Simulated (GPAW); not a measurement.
# Spectral function of monolayer Nb₂CS₂

A single sheet of Nb₂CS₂, cut from the crystal (space group R3̄m), with relaxed atoms (a = 3.274 Å in the plane). On the left, the states along lines of the zone; on the right, cuts at fixed wave vector, each scaled to its own maximum. Computed with LDA in GPAW (a plane-wave cutoff of 500 eV and 12 × 12 × 1 k-points). Zero is the Fermi level.

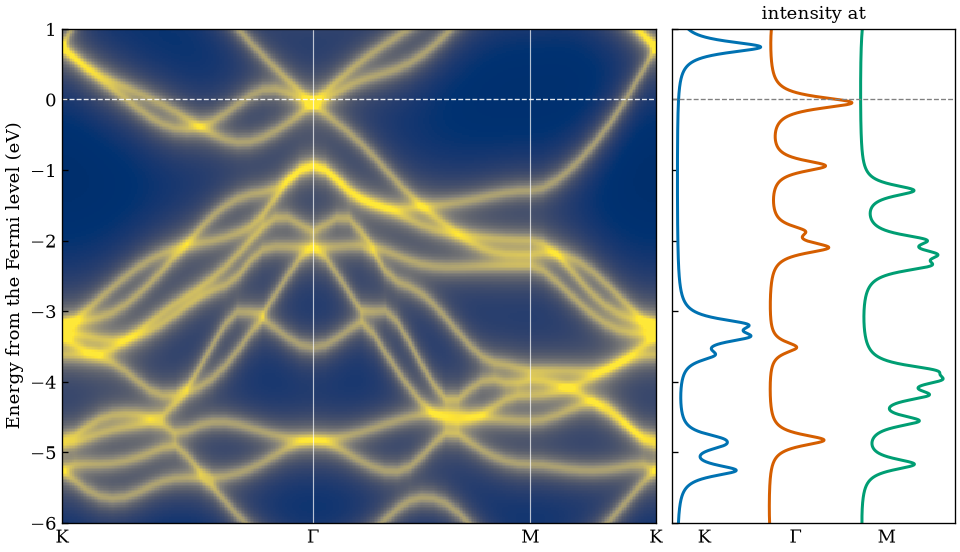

Bands cross the Fermi level on this path, so the sheet is a metal in this calculation. Read downwards, the filled peaks at Γ begin at −0.05 and −0.94 eV.

For this picture levels are drawn 200 meV wide (full width at half height), and joined by number between the computed points, so a crossing can look like a narrow gap; bright means much weight. The map holds no matrix elements and no lifetime beyond the drawn width, so a measured spectrum would differ in brightness. Photoemission itself sees only the part below zero. Whether Nb₂CS₂ takes this crystal structure at room conditions isn't tested here. Spin–orbit coupling is left out.

Measured cost: 1.8 min on 4 MPI ranks of Arm Neoverse V2, shared host (GPAW, SCF and bands, LDA, Nb2CS2, 5 atoms, k-mesh 12×12×1, cutoff 500 eV).
